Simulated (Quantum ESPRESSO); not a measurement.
# How volume changes the magnetism of FeO

Wuestite (FeO) in the cubic space group Fm3̄m, with a = 4.311 Å. Three magnetic states were followed over a range of volumes, calculated in Quantum ESPRESSO with the PBEsol+U functional (a plane-wave cutoff of 544 eV and 8 × 8 × 8 k-points), with U = 4.5 eV on Fe d; the cell was scaled and nothing relaxed.

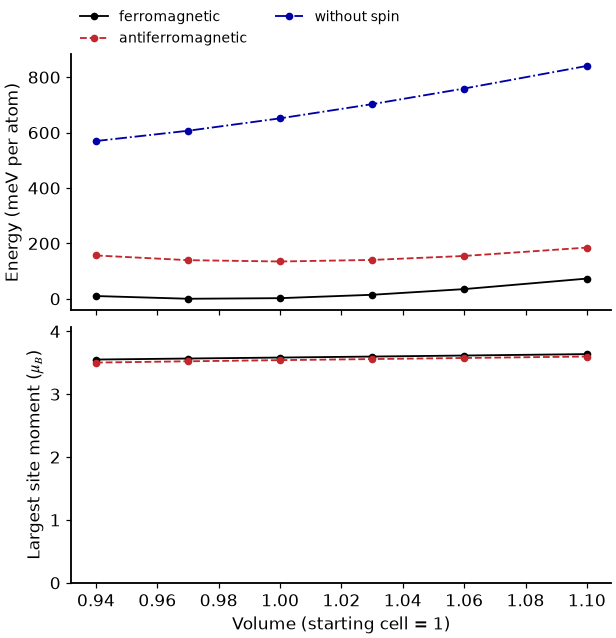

In the antiferromagnetic state 8 of 12 magnetic neighbours at 3.05 Å are antiparallel. Of the states tried, the ferromagnetic one is lowest at every volume. Volume hardly changes the moment of the ferromagnetic state: it stays between 3.55 and 3.64 μB. Real samples order antiferromagnetically, possibly in a pattern that wasn't tried here.

Wall times in the study that this comes from, which may hold more runs than are used here (Quantum ESPRESSO's pw.x, SCF, FeO, cutoff 544.2 eV), all on 2 MPI ranks of Intel Xeon Platinum 8259CL at 2.50GHz (Skylake/Cascade Lake), shared host:

| level | atoms | k-mesh | runs | wall time |
| --- | --- | --- | --- | --- |
| PBEsol+U, spin-polarised | 2 | 8×8×8 | 6 | 12 to 15 s each |
| PBEsol+U, spin-polarised | 4 | 8×4×8 | 6 | 1.8 to 2.4 min each |
| PBEsol+U | 2 | 8×8×8 | 6 | 6.5 to 8.9 s each |

[This study's Quantum ESPRESSO runs used version 7.5.]
